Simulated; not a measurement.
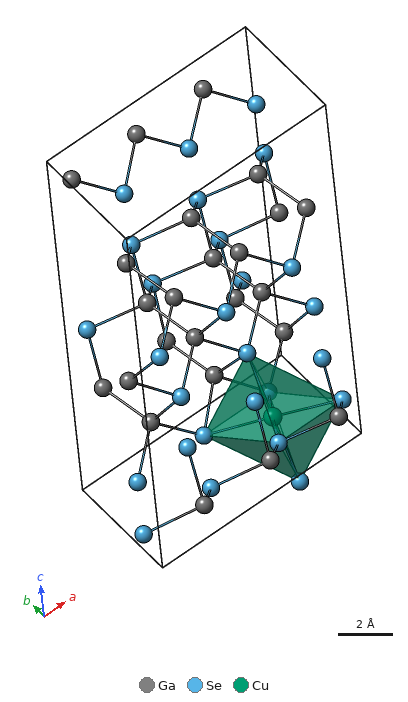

Figure 1. The starting structure (polyhedral view of the cell of the calculation, seen slightly off an axis; polyhedra are completed across the faces of the cell). An atom can appear more than once, as a periodic image.

**Geometry relaxation of Ga24CuSe24 (charge +1) (part 1 of 3)**

The run: geometry relaxation of Ga24CuSe24 (defect cell, 49 atoms in the cell, total charge +1). Method and program: DFT PBEsol, scalar-relativistic, plane waves, PAW, spin-polarised.

The structure derives from a Materials Project entry. It belongs to a series of runs on one base structure; here: Cu interstitial, charge +1, atoms relaxed at the host's cell, started again with a moment of 2 μB.

Input
```yaml
crystal:
  lattice:
    - [-11.2407157424, 0.0, 0.0]
    - [-5.6203578712, -5.4081918831, 8.1684603441]
    - [-5.6203578712, 7.5714686364, 8.1684603441]
  atoms:
    - { symbol: Ga, position: [0.407371802, 0.4116340589, 0.4368966003] }
    - { symbol: Ga, position: [0.0741943594, 0.4103551895, 0.4412560916] }
    - { symbol: Ga, position: [0.2453576603, 0.1590611207, 0.6851468519] }
    - { symbol: Ga, position: [0.4065601582, 0.9156214888, 0.9364997823] }
    - { symbol: Ga, position: [0.2411184828, 0.6600296308, 0.1885523405] }
    - { symbol: Ga, position: [0.7440975388, 0.4116340589, 0.4368966003] }
    - { symbol: Ga, position: [0.9104343672, 0.1590611207, 0.6851468519] }
    - { symbol: Ga, position: [0.0777469633, 0.9092033739, 0.9353026994] }
    - { symbol: Ga, position: [0.9102995459, 0.6600296308, 0.1885523405] }
    - { symbol: Ga, position: [0.5749030783, 0.1644472445, 0.685746599] }
    - { symbol: Ga, position: [0.7413185706, 0.9156214888, 0.9364997823] }
    - { symbol: Ga, position: [0.5657446971, 0.6734952031, 0.1950154026] }
    - { symbol: Ga, position: [0.759123144, 0.836111345, 0.311207825] }
    - { symbol: Ga, position: [0.4178238642, 0.8459680037, 0.3183842678] }
    - { symbol: Ga, position: [0.5923690717, 0.5864760017, 0.5608897839] }
    - { symbol: Ga, position: [0.7608360214, 0.3334997804, 0.8079787974] }
    - { symbol: Ga, position: [0.5894610005, 0.0881219657, 0.0649180443] }
    - { symbol: Ga, position: [0.093557686, 0.836111345, 0.311207825] }
    - { symbol: Ga, position: [0.2602651426, 0.5864760017, 0.5608897839] }
    - { symbol: Ga, position: [0.4261778007, 0.3368885781, 0.8107558205] }
    - { symbol: Ga, position: [0.2574989895, 0.0881219657, 0.0649180443] }
    - { symbol: Ga, position: [0.9243680279, 0.5886034629, 0.5626604812] }
    - { symbol: Ga, position: [0.0976854008, 0.3334997804, 0.8079787974] }
    - { symbol: Ga, position: [0.9292094702, 0.0813723436, 0.060208716] }
    - { symbol: Se, position: [0.4827778856, 0.1612299913, 0.5421573243] }
    - { symbol: Se, position: [0.148542631, 0.1594501554, 0.5434645826] }
    - { symbol: Se, position: [0.3163265809, 0.9093138899, 0.7937778909] }
    - { symbol: Se, position: [0.4830509057, 0.6624496465, 0.0475593259] }
    - { symbol: Se, position: [0.3117784507, 0.4108608647, 0.2954271468] }
    - { symbol: Se, position: [0.8138347988, 0.1612299913, 0.5421573243] }
    - { symbol: Se, position: [0.9805816384, 0.9093138899, 0.7937778909] }
    - { symbol: Se, position: [0.1482400318, 0.6596963811, 0.0438235553] }
    - { symbol: Se, position: [0.9819335377, 0.4108608647, 0.2954271468] }
    - { symbol: Se, position: [0.6449257785, 0.9147018308, 0.7954466122] }
    - { symbol: Se, position: [0.806940122, 0.6624496465, 0.0475593259] }
    - { symbol: Se, position: [0.6460117174, 0.4185697803, 0.2894067849] }
    - { symbol: Se, position: [0.1874824136, 0.5027988936, 0.7873424719] }
    - { symbol: Se, position: [0.8539390337, 0.4976246171, 0.7944973155] }
    - { symbol: Se, position: [0.0147040621, 0.257035319, 0.0352471135] }
    - { symbol: Se, position: [0.1812735617, 0.0078595792, 0.2907290772] }
    - { symbol: Se, position: [0.0214764574, 0.753571628, 0.537910937] }
    - { symbol: Se, position: [0.5223762209, 0.5027988936, 0.7873424719] }
    - { symbol: Se, position: [0.6930135053, 0.257035319, 0.0352471135] }
    - { symbol: Se, position: [0.8555891827, 0.0024123411, 0.2864092934] }
    - { symbol: Se, position: [0.6870409776, 0.753571628, 0.537910937] }
    - { symbol: Se, position: [0.3531446342, 0.2556855015, 0.0380252301] }
    - { symbol: Se, position: [0.520137782, 0.0078595792, 0.2907290772] }
    - { symbol: Se, position: [0.351824519, 0.7537780923, 0.5425728696] }
    - { symbol: Cu, position: [0.7475307275, 0.4607308262, 0.0442077189], spin: 2.0 }
  host:
    lattice:
      - [1.8734526237, 1.0816383766, 8.1684603441]
      - [-1.8734526237, 1.0816383766, 8.1684603441]
      - [0.0, -2.1632767533, 8.1684603441]
    atoms:
      - { symbol: Ga, position: [0.9502009736, 0.9502009736, 0.9502009736] }
      - { symbol: Ga, position: [0.0494536731, 0.0494536731, 0.0494536731] }
      - { symbol: Se, position: [0.2357233926, 0.2357233926, 0.2357233926] }
      - { symbol: Se, position: [0.4306219607, 0.4306219607, 0.4306219607] }
total_charge: 1
basis:
  ecutwfc: 420
  xc_grid: 2
kpoints:
  mp_grid: { grid: [2, 2, 2], shift: [0.0, 0.0, 0.0] }
hamiltonian:
  xc: pbesol
scf:
  occupations: { method: gaussian, width: 0.01 }
output:
  forces: true
  stress: false
  eigenvalues: true
  populations: true
  charged_corrections:
    defect_position: [0.75, 0.45833333, 0.04166667]
    epsilon: [[11.2387, 0.0, 0.0], [0.0, 11.2387, 0.0], [0.0, 0.0, 6.4987]]
magnetization:
  spin_polarized: true
relax:
  adjacent_minimum: "off"
  f_tol: 0.025
  max_steps: 45
```

Run on 4 threads of Oxide Virtual Turin-like (Zen 5), 32 GiB of memory available, shared host.

Launched with:
```bash
dft run input.yaml --threads 4 --pin off --max-ram 10240MiB --backend cpu --events-out ev --progress --plain --runs-dir out
```

What the program printed
```
Engine: dft, x86_64-unknown-linux-gnu
Pseudopotentials: kind: paw
Pseudopotential: Ga, paw, valence charge 13, recommended cutoff 420 eV (normal), Ga.paw
Pseudopotential: Se, paw, valence charge 16, recommended cutoff 420 eV (normal), Se.paw
Pseudopotential: Cu, paw, valence charge 19, recommended cutoff 420 eV (normal), Cu.paw
Functional definition: PBEsol
  exchange = pbesol_x
  correlation = pbesol_c
Crystal: 49 atoms, lattice volume = 1191.784 Å³
Basis set: ecut = 420 eV, 23309 PW (Γ), exchange–correlation on 160×160×180 points (8 copies of the dense FFT grid, shifted against one another)
Bands: 430, of which v1, the nominal top of the filled ones, is band 357 counted from 1 (356 counted from 0)
Symmetry: 2 space group operations
Space group: Cm (ITA 8), of the structure as read, at distance tolerance 1.1e-4 Å
Magnetic group: BNS 8.32 (UNI 39), of the structure as read, at distance tolerance 1.1e-4 Å
k-points: 6 of 8
Non-local potential: Ga, projectors of the file, l = 0: 2, l = 1: 2, l = 2: 3, l = 3: 1
Non-local potential: Se, projectors of the file, l = 0: 2, l = 1: 2, l = 2: 3, l = 3: 1
Non-local potential: Cu, projectors of the file, l = 0: 3, l = 1: 2, l = 2: 3, l = 3: 1
PAW form: soft (Blöchl's): semilocal exchange-correlation on the pseudo side does not see the compensation charge
PAW frozen core: Ga, regenerated for the run's functional, and the local potential with it (the file was generated under x = pbe(κ = 0.804, μ = 0.2195149727645171), c = pbe(β = 0.06672455060314922))
PAW frozen core: Se, regenerated for the run's functional, and the local potential with it (the file was generated under x = pbe(κ = 0.804, μ = 0.2195149727645171), c = pbe(β = 0.06672455060314922))
PAW frozen core: Cu, regenerated for the run's functional, and the local potential with it (the file was generated under x = pbe(κ = 0.804, μ = 0.2195149727645171), c = pbe(β = 0.06672455060314922))
PAW one-centre angular grid: Ga, 590 points (default); XC on 64 Gauss nodes
PAW one-centre angular grid: Se, 590 points (default); XC on 64 Gauss nodes
PAW one-centre angular grid: Cu, 590 points (default); XC on 64 Gauss nodes
Initial density: superposition of atomic densities (chi_scale 0.1, normalization cell, long waves kept (reshape's long-wave potential 0.35 eV rms))
Starting moments: Σ|m| = 2 μB on 1 of 49 sites
Initial wavefunctions: pseudopotential atomic-orbital guess
Functional: x = pbesol(κ = 0.804, μ = 0.12345679012345678), c = pbesol(β = 0.046)
SCF iter   1: F=—  HF=-226650.441382 eV  |F-HF|=—  |Δ(HF+E_count)|=         —  Δρ=3.95e-2 (↑3.15e-2 ↓3.95e-2)  dr2=5.01e1  dr2_m=7.36e0  M=0.000 μB ∫|m|=0.294 μB  β_m=0.30  ethr=3.10e-3  ⟨swp⟩=6.0  Hψ=17399  notcnv=0
preconditioner: auto → Resta (q_TF=auto, 2.505 Å⁻¹)  ε∞=3.3  [insulator: Δε(μ)=0.681 eV  Ē_g=15.259 eV  σ=0.010 eV  W_gap=1.00  n_scr=310 (ndim 8)  ℏωp=23.2 eV  f_vac=0.057  D(μ)=0.00/eV (n_scr^D=0)  ε∞_Penn≈3.3]
spin=Collinear: Resta preconditioning applied to the charge; magnetization (m = ρ↑ − ρ↓) channel mixes plain (no charge-response kernel on spin).
SCF iter   2: F=—  HF=-226642.740155 eV  |F-HF|=—  |Δ(HF+E_count)|=    7.70e0  Δρ=2.39e-2 (↑2.37e-2 ↓2.39e-2)  dr2=1.30e1  dr2_m=3.65e0  M=0.000 μB ∫|m|=0.288 μB  β_m=0.30  ethr=3.10e-3  ⟨swp⟩=2.0  Hψ=6369  notcnv=0  defer=800
SCF iter   3: F=—  HF=-226639.772986 eV  |F-HF|=—  |Δ(HF+E_count)|=    2.97e0  Δρ=1.63e-2 (↑1.42e-2 ↓1.63e-2)  dr2=1.79e0  dr2_m=2.03e0  M=0.000 μB ∫|m|=0.198 μB  β_m=0.30  ethr=1.82e-3  ⟨swp⟩=3.1  Hψ=5466  notcnv=0  defer=800
SCF iter   4: F=—  HF=-226639.381957 eV  |F-HF|=—  |Δ(HF+E_count)|=   3.91e-1  Δρ=1.21e-2 (↑1.21e-2 ↓7.87e-3)  dr2=4.87e-1  dr2_m=1.02e0  M=0.000 μB ∫|m|=0.189 μB  β_m=0.30  ethr=2.51e-4  ⟨swp⟩=2.4  Hψ=9339  notcnv=0  defer=802
SCF iter   5: F=—  HF=-226639.397307 eV  |F-HF|=—  |Δ(HF+E_count)|=   1.53e-2  Δρ=7.53e-3 (↑7.53e-3 ↓7.30e-3)  dr2=6.77e-2  dr2_m=5.85e-1  M=0.000 μB ∫|m|=0.129 μB  β_m=0.30  ethr=6.82e-5  ⟨swp⟩=2.2  Hψ=8850  notcnv=0  defer=802
SCF iter   6: F=—  HF=-226639.436083 eV  |F-HF|=—  |Δ(HF+E_count)|=   3.88e-2  Δρ=5.86e-3 (↑5.86e-3 ↓5.03e-3)  dr2=2.80e-2  dr2_m=3.16e-1  M=0.000 μB ∫|m|=0.103 μB  β_m=0.30  ethr=9.49e-6  ⟨swp⟩=3.4  Hψ=9672  notcnv=0  defer=802
SCF iter   7: F=—  HF=-226639.460038 eV  |F-HF|=—  |Δ(HF+E_count)|=   2.40e-2  Δρ=4.26e-3 (↑3.78e-3 ↓4.26e-3)  dr2=5.34e-3  dr2_m=1.76e-1  M=0.000 μB ∫|m|=0.077 μB  β_m=0.30  ethr=3.92e-6  ⟨swp⟩=2.0  Hψ=7371  notcnv=0  defer=802
Mixer restart at iter 7: flushing history
spin-set hold released at iteration 7 (site moments contracting): the magnetisation degrees of freedom join the quasi-Newton model from the next iteration; the mixer history was flushed
SCF iter   8: F=—  HF=-226639.469121 eV  |F-HF|=—  |Δ(HF+E_count)|=   9.08e-3  Δρ=2.99e-3 (↑2.99e-3 ↓2.95e-3)  dr2=1.57e-3  dr2_m=9.61e-2  M=0.000 μB ∫|m|=0.060 μB  β_m=0.65  ethr=7.48e-7  ⟨swp⟩=2.0  Hψ=8107  notcnv=0  defer=802
SCF iter   9: F=—  HF=-226639.496033 eV  |F-HF|=—  |Δ(HF+E_count)|=   2.69e-2  Δρ=1.54e-3 (↑1.17e-3 ↓1.54e-3)  dr2=6.14e-2  dr2_m=3.76e-4  M=0.000 μB ∫|m|=0.010 μB  β_m=0.46  ethr=2.20e-7  ⟨swp⟩=3.5  Hψ=11586  notcnv=0  defer=802
SCF iter  10: F=—  HF=-226639.482269 eV  |F-HF|=—  |Δ(HF+E_count)|=   1.38e-2  Δρ=1.27e-4 (↑1.27e-4 ↓5.91e-5)  dr2=2.98e-4  dr2_m=2.98e-5  M=0.000 μB ∫|m|=0.008 μB  β_m=0.46  ethr=2.20e-7  ⟨swp⟩=3.5  Hψ=10426  notcnv=0  defer=802
SCF iter  11: F=—  HF=-226639.482324 eV  |F-HF|=—  |Δ(HF+E_count)|=   5.44e-5  Δρ=3.54e-5 (↑3.54e-5 ↓3.43e-5)  dr2=4.71e-5  dr2_m=6.96e-6  M=0.000 μB ∫|m|=0.005 μB  β_m=0.67  ethr=4.17e-8  ⟨swp⟩=2.0  Hψ=9038  notcnv=0  defer=802
SCF iter  12: F=—  HF=-226639.482412 eV  |F-HF|=—  |Δ(HF+E_count)|=   8.86e-5  Δρ=1.78e-5 (↑1.78e-5 ↓1.63e-5)  dr2=1.34e-5  dr2_m=4.83e-7  M=0.000 μB ∫|m|=0.001 μB  β_m=0.75  ethr=2.19e-9  ⟨swp⟩=10.9  Hψ=25125  notcnv=0
SCF iter  13: F=-226639.482431 eV  HF=-226639.482429 eV  |F-HF|=1.85e-6  |Δ(HF+E_count)|=   1.72e-5  Δρ=3.63e-6 (↑3.56e-6 ↓3.63e-6)  dr2=1.17e-6  dr2_m=6.67e-9  M=0.000 μB ∫|m|=0.000 μB  ethr=1.88e-9  ⟨swp⟩=4.6  Hψ=16494  notcnv=0
WARN: the starting moments were not kept: the SCF closed with an absolute magnetisation of 1.3e-4 μB, where they sum to 2 μB in size (1 site). That is at most 0.1 of that sum. Measured as dr2_m measures the in/out step, that magnetisation stands 5.1e-10 eV from none, at or under the dr2_threshold of 1.6e-5 eV: it is no larger than a step whose dr2_m would equal this threshold. The system may hold no moment; this SCF shows only that its start led to no more than that. To try another start: raise the starting moments (crystal.atoms[].spin, magnetization.per_species, magnetization.initial_magnetization, or on a non-collinear deck that types none of these the spinor_matrix: blocks that start its atoms; where the total moment is fixed, keep their sum and leave initial_magnetization as it is; typed ones take the place of any that the run laid by itself, positive ones on a crystal's lanthanoids without a Hubbard term where scf.initial_density.shell_occupations: [] is typed) or, if the notice of its spin-set hold's release reads "site moments contracting" or "site moments show no strong build", lengthen the hold (scf.mixing.spin_hold: { on: { confirm: 4 } }). Each may lead to a state that holds a moment. A second SCF, from the converged charge density, with the starting moments and any scf.initial_density.shell_occupations laid on it anew, would have followed, and was not run: the deck does not ask for one (magnetization.retry_lost_moments is false, the default). To let it run, set magnetization.retry_lost_moments: true and run the deck again, where that key's refused combinations let it; where memory then withholds it, that run's warning says so.
SCF 1 converged in 13 iterations: F = -226639.482431 eV  dr2 = 1.17e-6
  greatest PAW one-centre occupation: 1.000 electrons in one spin orbital (limit 2), on the Cu atom at site 48 (counted from 0), in its partial waves of l = 0
relax step   1: F+E_penalty+E_count = -226639.48243113 eV  Δ(F+E_penalty+E_count) = +0.000e0 eV  max|allowed force component| = 1.197e-2 eV/Å  Δτ_max = 0.0000 Å  (13 SCF iters, dr2 threshold 1.56e-5 eV, accepted)
Initial density: handed on by an earlier stage of this run
Starting moments: Σ|m| = 2 μB on 1 of 49 sites; this step starts from the density that it was given
Initial wavefunctions: those handed on with the density
iter 1 solved again at ethr=1.64e-10 eV; its pass at ethr=3.10e-3 eV (dr2=1.17e-6 eV) is discarded
SCF iter   1: F=—  HF=-226639.482429 eV  |F-HF|=—  |Δ(HF+E_count)|=         —  Δρ=3.63e-6 (↑3.56e-6 ↓3.63e-6)  dr2=1.17e-6  dr2_m=6.70e-9  M=0.000 μB ∫|m|=0.000 μB  β_m=0.30  ethr=1.64e-10  ⟨swp⟩=1.0  Hψ=11976  notcnv=0
preconditioner: auto → Resta (q_TF=auto, 2.505 Å⁻¹)  ε∞=3.6  [insulator: Δε(μ)=0.710 eV  Ē_g=14.369 eV  σ=0.010 eV  W_gap=1.00  n_scr=310 (ndim 8)  ℏωp=23.2 eV  f_vac=0.109  D(μ)=0.00/eV (n_scr^D=0)  ε∞_Penn≈3.6]
spin=Collinear: Resta preconditioning applied to the charge; magnetization (m = ρ↑ − ρ↓) channel mixes plain (no charge-response kernel on spin).
SCF iter   2: F=—  HF=-226639.482430 eV  |F-HF|=—  |Δ(HF+E_count)|=   6.19e-7  Δρ=2.88e-6 (↑2.88e-6 ↓2.87e-6)  dr2=7.84e-7  dr2_m=3.67e-9  M=0.000 μB ∫|m|=0.000 μB  β_m=0.54  ethr=1.64e-10  ⟨swp⟩=2.0  Hψ=7004  notcnv=0
SCF iter   3: F=—  HF=-226639.482431 eV  |F-HF|=—  |Δ(HF+E_count)|=   1.33e-6  Δρ=2.67e-6 (↑2.52e-6 ↓2.67e-6)  dr2=3.83e-7  dr2_m=4.00e-10  M=0.000 μB ∫|m|=0.000 μB  β_m=0.56  ethr=1.10e-10  ⟨swp⟩=2.0  Hψ=8640  notcnv=0
SCF iter   4: F=—  HF=-226639.482432 eV  |F-HF|=—  |Δ(HF+E_count)|=   4.75e-7  Δρ=2.78e-6 (↑2.78e-6 ↓2.69e-6)  dr2=2.78e-7  dr2_m=3.48e-11  M=0.000 μB ∫|m|=0.000 μB  β_m=0.46  ethr=5.36e-11  ⟨swp⟩=2.0  Hψ=8640  notcnv=0
SCF iter   5: F=-226639.482432 eV  HF=-226639.482432 eV  |F-HF|=5.03e-9  |Δ(HF+E_count)|=   6.97e-8  Δρ=3.07e-7 (↑3.07e-7 ↓2.66e-7)  dr2=3.45e-9  dr2_m=1.85e-10  M=0.000 μB ∫|m|=0.000 μB  ethr=1.40e-11  ⟨swp⟩=3.0  Hψ=16735  notcnv=0
the starting moments were not kept: the SCF closed with an absolute magnetisation of 1.7e-5 μB, where they sum to 2 μB in size (1 site). That is at most 0.1 of that sum. Measured as dr2_m measures the in/out step, that magnetisation stands 1.0e-11 eV from none, at or under the dr2_threshold of 1.0e-7 eV: it is no larger than a step whose dr2_m would equal this threshold.
SCF 2 converged in 5 iterations: F = -226639.482432 eV  dr2 = 3.45e-9
relax step   2: F+E_penalty+E_count = -226639.48243178 eV  Δ(F+E_penalty+E_count) = -6.515e-7 eV  max|allowed force component| = 1.196e-2 eV/Å  Δτ_max = 0.0000 Å  (5 SCF iters, accepted)
```

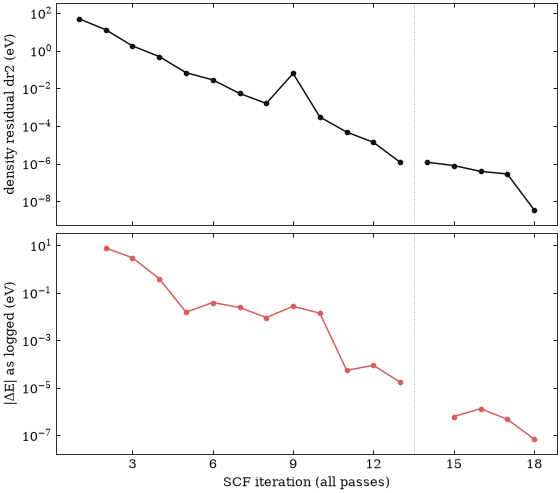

Figure 2. Convergence of the self-consistent field: density residual dr2 and size of the energy change against the SCF iteration. The dotted lines part the SCF passes of the relaxation: geometry steps, rejected trials and re-solves on a re-selected basis. The passes take 13 and 5 iterations.

```
SCF converged after 5 iterations
Magnetization: 0.0000 μB (357.0000 up, 357.0000 down)
Absolute magnetization: 0.0000 μB (∫|ρ↑−ρ↓|, with the PAW one-centre terms)
Spin contamination: 0.0000 ħ² per cell (⟨S²⟩ above its minimum at these occupations)
```

Run time: the PBEsol relaxation behind this (49 atoms in its input) took 5.8 min of wall time on 4 threads of virtual AMD Turin (Zen 5). The machine was shared with other jobs. The program was a development build.
